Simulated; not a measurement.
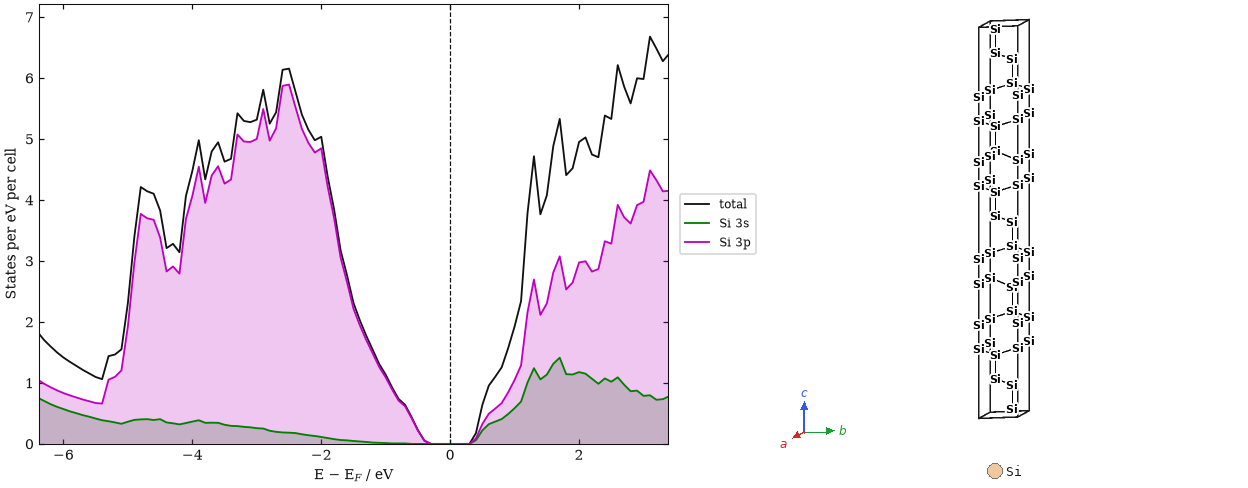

Density of states, beside the structure. Energies are counted from the Fermi level. The partial curves are projected on Löwdin-orthogonalised atomic shells.

This input was run:

```
crystal:
  lattice:
    - [1.9296095599, 1.1140605988, 12.6798698286]
    - [-1.9296095599, 1.1140605988, 12.6798698286]
    - [0.0, -2.2281211977, 12.6798698286]
  atoms:
    - { symbol: Si, position: [0.822928237, 0.822928237, 0.822928237] }
    - { symbol: Si, position: [0.2392802477, 0.2392802477, 0.2392802477] }
    - { symbol: Si, position: [0.656182511, 0.656182511, 0.656182511] }
    - { symbol: Si, position: [0.4064797959, 0.4064797959, 0.4064797959] }
    - { symbol: Si, position: [0.5935202041, 0.5935202041, 0.5935202041] }
    - { symbol: Si, position: [0.343817489, 0.343817489, 0.343817489] }
    - { symbol: Si, position: [0.7607197523, 0.7607197523, 0.7607197523] }
    - { symbol: Si, position: [0.177071763, 0.177071763, 0.177071763] }
basis:
  ecutwfc: 500
kpoints:
  mp_grid: { grid: [12, 12, 12] }
  band_path:
    path:
      - [[0.0, 0.0, 0.0], [0.5, 0.5, 0.5], [0.82818701, 0.17181299, 0.5]]
      - [[0.5, -0.17181299, 0.17181299], [0.5, 0.0, 0.0], [0.0, 0.0, 0.0], [0.33590649, -0.33590649, 0.0]]
      - [[0.66409351, 0.0, 0.33590649], [0.5, 0.0, 0.5], [0.0, 0.0, 0.0]]
    npoints: 14
hamiltonian:
  xc: r2scan
scf:
  occupations: { method: gaussian, width: 0.02 }
  n_extra_bands: 20
output:
  forces: true
  stress: true
  eigenvalues: true
  populations: true
  dos: { projected: true, de: 0.02, nscf_kmesh: { grid: [18, 18, 18] } }
  bader: true
  write_density: true
  write_potential: true
  elf: true
  volumetric_format: npy
```

Command:
```bash
dft run input.yaml --threads 1 --pin off --max-ram 2560MiB --backend cpu --events-out ev --progress --plain --runs-dir out
```

**Metal or insulator, going by the density of states?**

There is a gap; over the k points computed it is 0.75 eV.

**Which states form the band edges?**

By projected weight, the top eV of the valence band is Si 3p almost alone; the bottom eV of the conduction band is Si 3p (65 %) and Si 3s (35 %).

The structure is an invented one, so it need not be a known or stable phase.

The r2SCAN single point behind this (8 atoms in its input) needed 3.3 min (wall time) on one thread of AMD EPYC 9R45 (Zen 5), with a peak memory of 1.9 GiB. The host was shared, and the program was a development build.
